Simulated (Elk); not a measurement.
# Which kernel shows the exciton? All-electron spectra of CsCaH3 (Pm-3m), part 2 of 2

Can a cheap TDDFT kernel stand in for the Bethe-Salpeter equation in CsCaH3 (Pm-3m)?

Elk 11.2.3 (patched build); LDA with a scissors shift, linear response and BSE, all-electron APW+lo. Known limits of the many-body steps: not at the basis limit; bindings not settled in the k mesh.

So far. Step 10 (BSE): ε(0) = 2.39, tallest peak 5.85 at 4.76 eV; lowest state 4.119 eV. Step 11 (BSE, triplet (no exchange term)): The lowest triplet lies at 3.976 eV; without spin-orbit coupling triplets are dark, so no spectrum is read.

## Step 12: BSE, no direct term

Level of this step: Bethe-Salpeter equation on LDA with a scissors shift, all-electron APW+lo (Elk).

The input, elk.in:

```
tasks
  185
  186
  187

xctype
  3

rgkmax
  8.5

gmaxvr
  18.0

lmaxapw
  10

lmaxo
  8

nxlo
  2

lorbcnd
  .true.

autolinengy
  .true.

tshift
  .false.

ngridk
  4 4 4

vkloff
  0.05 0.15 0.25

nempty
  10

swidth
  0.00551

scissor
  0.07241

gmaxrf
  2.5

wplot
  275 100 0
  0.0 0.5063

optcomp
  1 1
  2 2
  3 3

nvbse
  4

ncbse
  4

hdbse
  .false.

sppath
  './'

avec
  8.7327759110 0.0000000000 0.0000000000
  0.0000000000 8.7327759110 0.0000000000
  0.0000000000 0.0000000000 8.7327759110

atoms
  3
  'Cs.in'
  1
  0.0000000000 0.0000000000 0.0000000000
  'Ca.in'
  1
  0.5000000000 0.5000000000 0.5000000000
  'H.in'
  3
  0.5000000000 0.0000000000 0.5000000000
  0.0000000000 0.5000000000 0.5000000000
  0.5000000000 0.5000000000 0.0000000000
```

On the command line:

```sh
OMP_NUM_THREADS=4 elk > log
```

Numbers of over 12 decimals in the logs are rounded to 6 here.

Log:

```text
┌─────────────────────────────────┐
│ Elk code version 11.2.3 started │
└─────────────────────────────────┘

┌────────────────────┐
│ Current task : 185 │
└────────────────────┘

Info(writehmlbse): setting up BSE Hamiltonian matrix
Info(hmlxbse): 1 of 64 k-points
Info(hmlxbse): 2 of 64 k-points
[... further progress lines ...]

Info(writehmlbse): BSE Hamiltonian matrix written to HMLBSE.OUT

┌────────────────────┐
│ Current task : 186 │
└────────────────────┘
Info(writeevbse): diagonalising the BSE Hamiltonian matrix

Info(writeevbse):
 BSE eigenvectors and eigenvalues written to EVBSE.OUT
 BSE eigenvalues written to EIGVAL_BSE.OUT

┌────────────────────┐
│ Current task : 187 │
└────────────────────┘

Info(dielectric_bse):
 dielectric tensor written to EPSILON_BSE_ij.OUT
 for components
  i = 1, j = 1
  i = 2, j = 2
  i = 3, j = 3

┌──────────────────┐
│ Elk code stopped │
└──────────────────┘
```

Run time: 59 s. Hardware: 4 threads of Arm Neoverse V2, shared host; peak memory 0.47 GiB.

ε(0) = 2.03, tallest peak 4.97 at 7.61 eV; lowest state 4.897 eV.

## Step 13: BSE, fewer transitions

Edit elk.in of step 12 so:

```diff
@@ -60,9 +60,6 @@
 nvbse
-  4
+  3
 
 ncbse
-  4
-
-hdbse
-  .false.
+  3
```

On the command line:

```sh
OMP_NUM_THREADS=4 elk > log
```

Log:

```text
┌─────────────────────────────────┐
│ Elk code version 11.2.3 started │
└─────────────────────────────────┘

┌────────────────────┐
│ Current task : 185 │
└────────────────────┘

Info(writehmlbse): setting up BSE Hamiltonian matrix
Info(hmlxbse): 1 of 64 k-points
Info(hmlxbse): 3 of 64 k-points
[... further progress lines ...]

Info(writehmlbse): BSE Hamiltonian matrix written to HMLBSE.OUT

┌────────────────────┐
│ Current task : 186 │
└────────────────────┘
Info(writeevbse): diagonalising the BSE Hamiltonian matrix

Info(writeevbse):
 BSE eigenvectors and eigenvalues written to EVBSE.OUT
 BSE eigenvalues written to EIGVAL_BSE.OUT

┌────────────────────┐
│ Current task : 187 │
└────────────────────┘

Info(dielectric_bse):
 dielectric tensor written to EPSILON_BSE_ij.OUT
 for components
  i = 1, j = 1
  i = 2, j = 2
  i = 3, j = 3

┌──────────────────┐
│ Elk code stopped │
└──────────────────┘
```

It took 2.9 min on 4 threads; peak memory 0.41 GiB.

ε(0) = 1.91, tallest peak 4.58 at 4.76 eV; lowest state 4.122 eV.

## Step 14: BSE, beyond Tamm-Dancoff

Edit elk.in of step 13 so:

```diff
@@ -60,6 +60,9 @@
 nvbse
-  3
+  4
 
 ncbse
-  3
+  4
+
+bsefull
+  .true.
```

On the command line:

```sh
OMP_NUM_THREADS=4 elk > log
```

Log:

```text
┌─────────────────────────────────┐
│ Elk code version 11.2.3 started │
└─────────────────────────────────┘

┌────────────────────┐
│ Current task : 185 │
└────────────────────┘

Info(writehmlbse): setting up BSE Hamiltonian matrix
Info(hmlxbse): 1 of 64 k-points
Info(hmlxbse): 4 of 64 k-points
[... further progress lines ...]

Info(writehmlbse): BSE Hamiltonian matrix written to HMLBSE.OUT

┌────────────────────┐
│ Current task : 186 │
└────────────────────┘
Info(writeevbse): diagonalising the BSE Hamiltonian matrix

Info(writeevbse):
 BSE eigenvectors and eigenvalues written to EVBSE.OUT
 BSE eigenvalues written to EIGVAL_BSE.OUT

┌────────────────────┐
│ Current task : 187 │
└────────────────────┘

Info(dielectric_bse):
 dielectric tensor written to EPSILON_BSE_ij.OUT
 for components
  i = 1, j = 1
  i = 2, j = 2
  i = 3, j = 3

┌──────────────────┐
│ Elk code stopped │
└──────────────────┘
```

It took 6.8 min on 4 threads; peak memory 0.54 GiB.

ε(0) = 2.39, tallest peak 5.83 at 4.76 eV; lowest state 4.117 eV.

## Step 15: BSE, a keyword of another program

Edit elk.in of step 14 so:

```diff
@@ -65,4 +65,4 @@
 
-bsefull
-  .true.
+nbandso
+  4
```

On the command line:

```sh
OMP_NUM_THREADS=4 elk > log
```

Log:

```text
┌─────────────────────────────────┐
│ Elk code version 11.2.3 started │
└─────────────────────────────────┘

Error(readinput): invalid block name : nbandso
```

The job ended after 0.01 s (4 threads; peak memory 0.04 GiB).

The run stopped with an error after 0.01 s.

The program's words: Error(readinput): invalid block name : nbandso

The fault put into this input: a keyword that this program doesn't know.

## Step 16: The spectra together

All on the shifted 4×4×4 mesh, broadened by 0.15 eV. Times are wall times on 4 threads of Arm Neoverse V2, shared host, good to a factor of about two. BSE times leave out the screening step.

| level | ε(0) | tallest peak (eV) | height | lowest state (eV) | binding (eV) | time |
| --- | --- | --- | --- | --- | --- | --- |
| independent particles | 3.19 | 8.37 | 5.05 | - | - | 5.9 s |
| RPA with local fields | 2.90 | 8.47 | 5.13 | - | - | 37 s |
| bootstrap kernel | 3.44 | 6.86 | 6.84 | - | - | 37 s |
| adiabatic LDA kernel | 3.07 | 8.42 | 5.28 | - | - | 42 s |
| BSE | 2.39 | 4.76 | 5.85 | 4.119 | 0.768 | 3.8 min |
| BSE, triplet (no exchange term) | - | - | - | 3.976 | 0.911 | 2.9 min |
| BSE, no direct term | 2.03 | 7.61 | 4.97 | 4.897 | -0.010 | 59 s |
| BSE, fewer transitions | 1.91 | 4.76 | 4.58 | 4.122 | 0.764 | 2.9 min |
| BSE, beyond Tamm-Dancoff | 2.39 | 4.76 | 5.83 | 4.117 | 0.769 | 6.8 min |

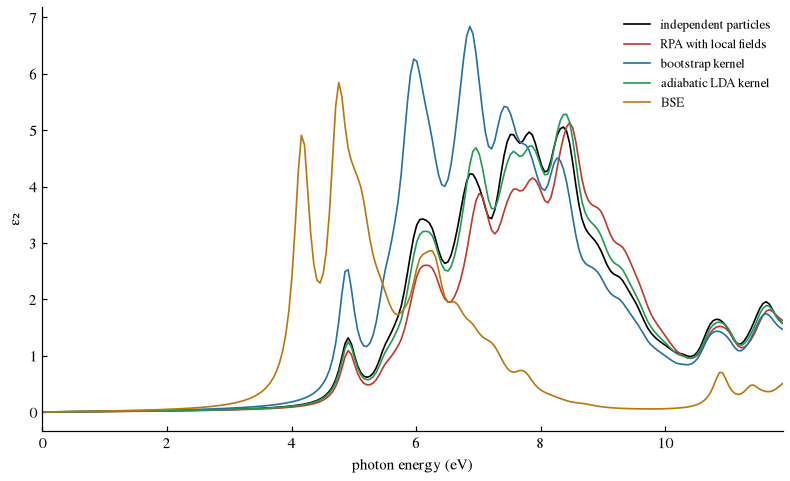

ε₂ at each level.

## Step 17: What came out

```json
{"LDA gap": "2.81 eV", "TB09 gap": "4.78 eV (loop not fully converged; the shift rests on it)", "lowest exciton, BSE": "4.12 eV (not settled in the k mesh)", "kernel nearest to BSE": "bootstrap kernel"}
```

Judged by the weight under ε₂ up to 1 eV above the direct gap, bootstrap kernel comes nearest to BSE (48 % of it); the others hold 24 % (independent particles), 22 % (adiabatic LDA kernel) and 18 % (RPA with local fields). BSE puts the lowest exciton at 4.12 eV, 0.77 eV under the least direct gap on this mesh; one mesh cell's Coulomb term is 0.76 eV, so the binding is not shown settled. Local fields lower ε(0) from 3.19 to 2.90. BSE gives 2.39 from its narrow window of bands, against 2.03 without the direct term. No kernel puts its tallest peak under the direct gap; smaller peaks under it are not judged by this test. The variant «triplet (no exchange term)» moves the lowest state by −0.143 eV. The variant «no direct term» moves the lowest state by +0.779 eV. The variant «fewer transitions» moves the lowest state by +0.004 eV. The variant «beyond Tamm-Dancoff» moves the lowest state by −0.001 eV. The mesh is coarse, so peak shapes are jagged and only trends between levels carry over. The shifted mesh breaks the symmetry, so axes that should agree can differ.

[Paths, hosts, dates, memory and timing lines, banners, echoed tables and standing remarks are left out of the program output.]

[Logs are printed without paths, hosts, clocks, repeated set-up lines and the standing remarks that a program may print on its own settings, such as how far it seeks lower states.]

[Runs of the session that timed out or met a known fault of the program may be left out.]

[Hosts, paths, dates, database ids (printed as entryN), source tags and the programs' standing remarks are cut or masked in the printed files.]
